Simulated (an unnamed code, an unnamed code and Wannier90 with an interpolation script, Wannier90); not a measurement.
**G0W0 band structure of TiO2 (Anatase)**

Aim: the G0W0 bands of TiO2 (Anatase) along the symmetry lines, with the gap off the mesh.

Method: LDA, Wannier functions and G0W0, plane waves, PAW, in the unnamed code.

**The experiments to reproduce.**

- Gap 3.22 eV: optical gap from modified Kubelka-Munk plot, exponent 1/2 (indirect); diffuse reflectance UV-Vis; powder (commercial anatase powder, 20 nm crystallites) (“Olive Leaves as Biotemplates for Enhanced Solar-Light Harvesting by a Titania-Based Solid”, 2020, pmc:7353264).

- Gap 3.3 eV: indirect optical gap from Tauc plot; spectroscopic ellipsometry, Tauc plot; film (electron-beam evaporated polycrystalline film on Si, about 100 nm, slightly oxygen deficient (about 2 at%)) (“Defective TiO2 with high photoconductive gain for efficient and stable planar heterojunction perovskite solar cells”, 2016, pmc:4992141).

- Gap 3.98 eV: direct quasiparticle gap around Gamma; experiment quoted from earlier work; bulk crystal (anatase, value from earlier experiment) (quoted in “Giant exciton Mott density in anatase TiO2”, 2020, arxiv:2007.10051).

- Gap 3.87 eV: direct optical gap from Tauc plot; UV-vis absorption, Tauc plot; film (thin TiO2 layer grown by atomic layer deposition) (“Development of 2-in-1 Sensors for the Safety Assessment of Lithium-Ion Batteries via Early Detection of Vapors Produced by Electrolyte Solvents”, 2023, pmc:10251352).

- Gap 3.17 eV: gap from valence band edge and flat band potential; valence-band XPS and Mott-Schottky plots; film (“Enhancement of Titania Photoanode Performance by Sandwiching Copper between Two Titania Layers”, 2020, pmc:7579609).

This is a selection; 13 further reports are not listed.

## 1. Set-up

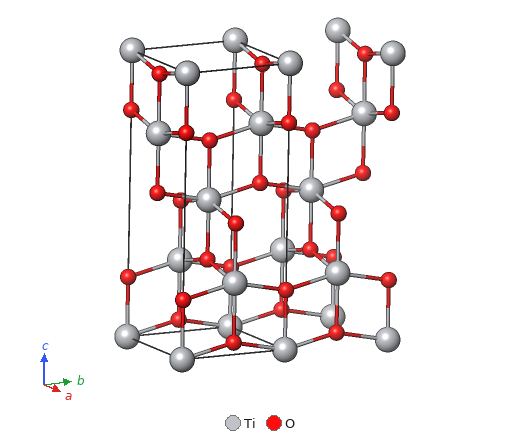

Start, viewed slightly off an axis; titanium light grey, oxygen red. 1×2×1 cells are drawn. This picture shows the conventional cell, with its axes. Some periodic images of atoms are drawn too.

The cell and positions come from the Crystallography Open Database and are kept as given unless a step says otherwise. The default PAW set here is soft_2. Its files were made with PBE.

## 2. LDA bands

Levels along a band path, at the cheap level, show where the edges lie and whether the meshes to come will hold them.

This step: DFT, LDA, plane waves, PAW.

input.yaml

```yaml
crystal:
  lattice:
    - [-1.8921, 1.8921, 4.7573]
    - [1.8921, -1.8921, 4.7573]
    - [1.8921, 1.8921, -4.7573]
  atoms:
    - { symbol: Ti, position: [0.0, 0.0, 0.0] }
    - { symbol: Ti, position: [0.75, 0.25, 0.5] }
    - { symbol: O, position: [0.2081, 0.2081, 0.0] }
    - { symbol: O, position: [0.9581, 0.4581, 0.5] }
    - { symbol: O, position: [0.5419, 0.0419, 0.5] }
    - { symbol: O, position: [0.7919, 0.7919, 0.0] }
kpoints:
  mp_grid: { grid: [6, 6, 6] }
  band_path:
    path:
      - [[0.0, 0.0, 0.0], [0.0, 0.0, 0.5], [0.25, 0.25, 0.25], [0.0, 0.5, 0.0], [0.0, 0.0, 0.0], [0.5, 0.5, -0.5], [0.28954641, 0.71045359, -0.28954641]]
      - [[-0.28954641, 0.28954641, 0.28954641], [0.0, 0.0, 0.0]]
      - [[0.0, 0.0, 0.5], [-0.07909283, 0.07909283, 0.5]]
      - [[0.5, 0.5, -0.07909283], [0.5, 0.5, -0.5]]
    npoints: 10
hamiltonian:
  xc: lda
scf:
  occupations: { method: fermi_dirac, width: 0.02 }
  n_extra_bands: 36
output:
  eigenvalues: true
  fatbands: true
  write_density: true
  write_potential: true
  elf: true
  volumetric_format: npy
```

On the command line:

```sh
dft run input.yaml --threads 4 --pin off --max-ram 18432MiB --backend cpu --events-out ev --progress --plain --runs-dir out
```

Numbers of over 12 decimals in the logs are rounded to 6 here.

The log of the run:

```text
scf.n_extra_bands = 36 over 24 filled bands (N_el = 48.0): the run solves 60 bands
Engine: dft, aarch64-unknown-linux-gnu
Pseudopotentials: kind: paw
Pseudopotential: Ti, paw, valence charge 12, recommended cutoff 420 eV (normal), Ti.paw
Pseudopotential: O, paw, valence charge 6, recommended cutoff 420 eV (normal), O.paw
Functional definition: SPW92
  exchange = slater_x
  correlation = pw_c
Crystal: 6 atoms, lattice volume = 68.125 Å³
Basis set: ecut = 420 eV, 1315 PW (Γ)
Bands: 60, of which v1, the nominal top of the filled ones, is band 24 counted from 1 (23 counted from 0)
Symmetry: 16 space group operations
Space group: I41/amd (ITA 141), of the structure as read, at distance tolerance 4.1e-5 Å
k-points: 30 of 216
Non-local potential: Ti, projectors of the file, l = 0: 3, l = 1: 2, l = 2: 3, l = 3: 1
Non-local potential: O, projectors of the file, l = 0: 2, l = 1: 2, l = 2: 1
PAW form: soft (Blöchl's): semilocal exchange-correlation on the pseudo side does not see the compensation charge
PAW frozen core: Ti, regenerated for the run's functional, and the local potential with it (the file was generated under x = pbe(κ = 0.804, μ = 0.219515), c = pbe(β = 0.066725))
PAW frozen core: O, regenerated for the run's functional, and the local potential with it (the file was generated under x = pbe(κ = 0.804, μ = 0.219515), c = pbe(β = 0.066725))
PAW one-centre angular grid: Ti, 590 points (default); XC on 64 Gauss nodes
PAW one-centre angular grid: O, 110 points (default); XC on 64 Gauss nodes
Initial density: superposition of atomic densities (neutral atoms: chi_scale 0, normalization atom), corrected by the library's trained network
Initial wavefunctions: pseudopotential atomic-orbital guess
Functional: x = slater, c = lda
SCF iter   1: F=—  HF=-7130.473375 eV  |F-HF|=—  |Δ(HF+E_count)|=         —  Δρ=1.96e-2  dr2=2.35e-1  ethr=1.77e-3  ⟨swp⟩=5.6  Hψ=8071  notcnv=0  defer=347
preconditioner: auto → none  [insulator: Δε(μ)=1.847 eV  Ē_g=22.874 eV  σ=0.020 eV  W_gap=1.00  n_scr=14 (ndim 8)  ℏωp=25.4 eV  f_vac=0.102  D(μ)=0.00/eV (n_scr^D=0)  ε∞_Penn≈2.2]
SCF iter   2: F=—  HF=-7130.494435 eV  |F-HF|=—  |Δ(HF+E_count)|=   2.11e-2  Δρ=2.41e-2  dr2=3.71e-1  ethr=4.90e-4  ⟨swp⟩=2.7  Hψ=2641  notcnv=0  defer=900
SCF iter   3: F=—  HF=-7130.422496 eV  |F-HF|=—  |Δ(HF+E_count)|=   7.19e-2  Δρ=4.00e-3  dr2=6.09e-3  ethr=4.90e-4  ⟨swp⟩=2.0  Hψ=1434  notcnv=0  defer=900
SCF iter   4: F=—  HF=-7130.421534 eV  |F-HF|=—  |Δ(HF+E_count)|=   9.62e-4  Δρ=9.12e-4  dr2=3.40e-4  ethr=1.27e-5  ⟨swp⟩=2.0  Hψ=1768  notcnv=0  defer=900
SCF iter   5: F=—  HF=-7130.421497 eV  |F-HF|=—  |Δ(HF+E_count)|=   3.69e-5  Δρ=4.74e-4  dr2=1.45e-4  ethr=7.08e-7  ⟨swp⟩=2.9  Hψ=1779  notcnv=0  defer=900
SCF iter   6: F=—  HF=-7130.421471 eV  |F-HF|=—  |Δ(HF+E_count)|=   2.61e-5  Δρ=1.29e-4  dr2=1.01e-5  ethr=3.02e-7  ⟨swp⟩=2.0  Hψ=1086  notcnv=0  defer=900
SCF iter   7: F=—  HF=-7130.421459 eV  |F-HF|=—  |Δ(HF+E_count)|=   1.23e-5  Δρ=2.18e-5  dr2=2.77e-7  ethr=2.10e-8  ⟨swp⟩=2.2  Hψ=1361  notcnv=0  defer=900
SCF iter   8: F=-7130.421459 eV  HF=-7130.421459 eV  |F-HF|=4.63e-9  |Δ(HF+E_count)|=   3.71e-8  Δρ=2.77e-6  dr2=4.98e-9  ethr=2.08e-10  ⟨swp⟩=10.5  Hψ=9358  notcnv=0
SCF 1 converged in 8 iterations: F = -7130.421459 eV  dr2 = 4.98e-9
[...]
NSCF: frozen V_eff on 94 k-points
SCF converged after 8 iterations
Free energy (F): -7130.421459 eV
Harris-Foulkes:  -7130.421459 eV  (|F-HF|=4.63e-9)
Internal energy: -7130.421459 eV  (E = F + TS)
E sigma→0 (E₀):  -7130.421459 eV
Fermi energy:    7.954815 eV
--- Per-component energies (eV) ---
  E_band       = -465.887788
  E_kinetic    = 1241.101577
  E_local      = -3573.962839  (includes V_loc(G=0)·N_el)
  E_nonlocal   = 211.801933
  E_hartree    = 1377.452136
  E_xc         = -484.836260
  E_vxc        = -618.186622  (∫ρ·V_xc dr)
  E_paw        = -2580.832212  (= ΣΔE_a)
  E_vpaw       = -481.558127  (= ΣTr[D̂ρ^β])
  E_aug_tail   = 0.010171  (compensation charges beyond the density's cutoff)
  E_ewald      = -3322.195552
  E_core_change = 1.039587  (= ΣΔE_core)
  E_smearing   = -0.000000  (= −TS)
  E_closure    = 0.000000  (closes the sum)
  Σ components = -7130.421459   (vs F -7130.421459, Δ=0.00e0)
--- Band table (eV; the first three rows and the last of 30) ---
  k-point 0: bands = [... 20 lower, 6.1830, 6.1856, 6.4731, 6.4731, 8.9714, 9.7405, 10.8877, 10.8877, ... 32 higher]
  k-point 1: bands = [... 20 lower, 5.6022, 5.7735, 6.2956, 6.6883, 9.8376, 9.9495, 10.1572, 10.5848, ... 32 higher]
  k-point 2: bands = [... 20 lower, 4.8735, 5.9804, 6.3542, 6.8424, 9.9549, 10.2383, 10.3832, 10.7350, ... 32 higher]
  k-point 29: bands = [... 20 lower, 5.6772, 5.6772, 6.8278, 6.8278, 9.3418, 9.3418, 10.6718, 10.6718, ... 32 higher]
```

Wall time 6 s (4 threads of Arm Neoverse V1, shared host); peak memory 0.49 GiB.

This step gave:

```
filled bands         : 24
gap                  : 2.014 eV
valence top at       : k = (0.000, 0.000, 0.450)
conduction bottom at : Γ
least direct gap     : 2.364 eV
```

The gap is indirect, with the least direct gap 0.35 eV higher.

The electronic bands at the labelled points (eV, zero at the top of the highest nominally filled band):

```csv
point,band 21,band 22,band 23,band 24,band 25,band 26,band 27,band 28
Γ,-0.77,-0.77,-0.48,-0.48,2.01,2.78,3.93,3.93
X,-2.11,-2.11,-0.05,-0.05,3.29,3.29,3.78,3.78
P,-1.62,-1.62,-0.26,-0.26,3.53,3.53,3.56,3.56
N,-2.01,-0.99,-0.85,-0.64,3.16,3.49,3.52,3.62
Γ,-0.77,-0.77,-0.48,-0.48,2.01,2.78,3.93,3.93
M,-1.28,-1.28,-0.13,-0.13,2.38,2.38,3.71,3.71
S,-1.21,-0.95,-0.93,-0.83,3.14,3.42,3.53,3.58
jump to S0,-1.21,-0.95,-0.93,-0.83,3.14,3.42,3.53,3.58
Γ,-0.77,-0.77,-0.48,-0.48,2.01,2.78,3.93,3.93
jump to X,-2.11,-2.11,-0.05,-0.05,3.29,3.29,3.78,3.78
R,-1.95,-1.95,-0.09,-0.09,3.26,3.26,3.73,3.73
jump to G,-1.95,-1.95,-0.09,-0.09,3.26,3.26,3.73,3.73
M,-1.28,-1.28,-0.13,-0.13,2.38,2.38,3.71,3.71
```

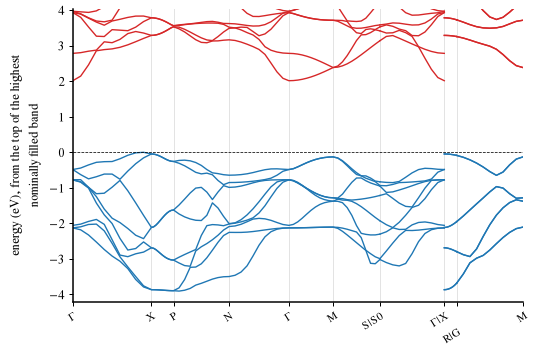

Electronic bands along the path; lines of filled and empty bands in two colours.

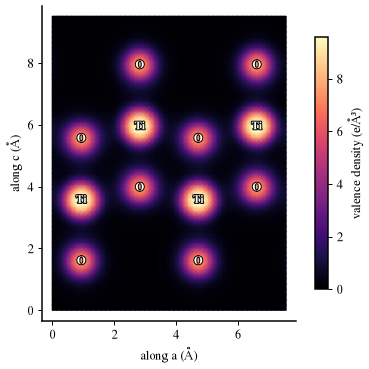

Valence density in the ac plane of the conventional cell at fractional y = 0.000, with atoms of Ti and O within 0.2 Å of it. It is the smooth field of the valence electrons, not physical close to the nuclei. The map starts off the cell's origin, so that atoms lie inside it.

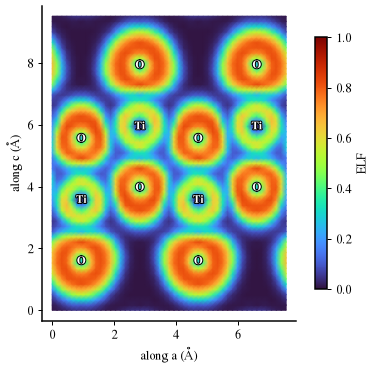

ELF in the ac plane of the conventional cell at fractional y = 0.000, with atoms of Ti and O within 0.2 Å of it. It is the smooth field of the valence electrons, not physical close to the nuclei. The map starts off the cell's origin, so that atoms lie inside it.

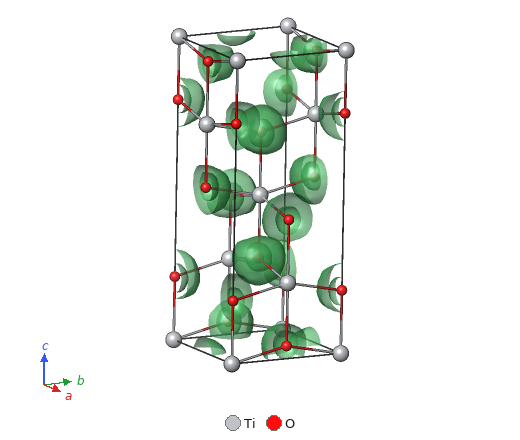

Surface of ELF = 0.75.

## 3. Overlaps and projections on 12×12×12

This step: overlaps and projections of LDA states for Wannier90, plane waves, PAW.

input.yaml, the sections that differ from step 2:

```yaml
kpoints:
  mp_grid: { grid: [6, 6, 6] }
scf:
  occupations: { method: fixed }
  n_extra_bands: 36
output:
  wannier:
    kmesh: [12, 12, 12]
    projections: [{ species: O, l: p, shell: 2 }, { species: Ti, l: d, shell: 3 }]
    minimise: false
    seedname: w
    disentanglement: { window: [2.01, 15.49], frozen_window: [2.01, 11.97] }
# crystal, hamiltonian: as in step 2
```

The log of the run:

```text
basis.fft_grid_basis auto: the FFT boxes are laid along the combinations [[1, 0, 1], [0, 1, 1], [0, 0, 1]] of the cell's own vectors, 3.784, 3.784 and 5.458 Å long. The dense box has 27×27×40 points. Along the cell's own vectors, as sized, it would have 40×40×40, 2.19 times as many. Of the 16 symmetry operations that the crystal satisfies within crystal.symmetry.tolerance (time reversal apart; of a slab, those that k [...]
[...]
--- Band table (eV; the first three rows and the last of 30) ---
  k-point 0: bands = [... 20 lower, 6.1830, 6.1856, 6.4731, 6.4731, 8.9714, 9.7405, 10.8877, 10.8877, ... 32 higher]
  k-point 1: bands = [... 20 lower, 5.6022, 5.7735, 6.2956, 6.6883, 9.8376, 9.9495, 10.1572, 10.5848, ... 32 higher]
  k-point 2: bands = [... 20 lower, 4.8735, 5.9804, 6.3542, 6.8424, 9.9549, 10.2383, 10.3832, 10.7350, ... 32 higher]
  k-point 29: bands = [... 20 lower, 5.6772, 5.6772, 6.8278, 6.8278, 9.3418, 9.3418, 10.6718, 10.6718, ... 32 higher]
[key lines of the parts left out:]
SCF converged after 8 iterations
Free energy (F): -7130.421458 eV
Fermi energy:    6.910585 eV
```

Wall time 38 s (4 threads); peak memory 3.2 GiB.

[end of part 1 of 3]

[Paths, hosts, dates, memory and timing lines, banners, echoed tables and standing remarks are left out of the program output.]

[Logs are printed without paths, hosts, clocks, repeated set-up lines and the standing remarks that a program may print on its own settings, such as how far it seeks lower states.]

[Runs of the session that timed out or met a known fault of the program may be left out.]

[Hosts, paths, dates, database ids (printed as entryN), source tags and the programs' standing remarks are cut or masked in the printed files.]
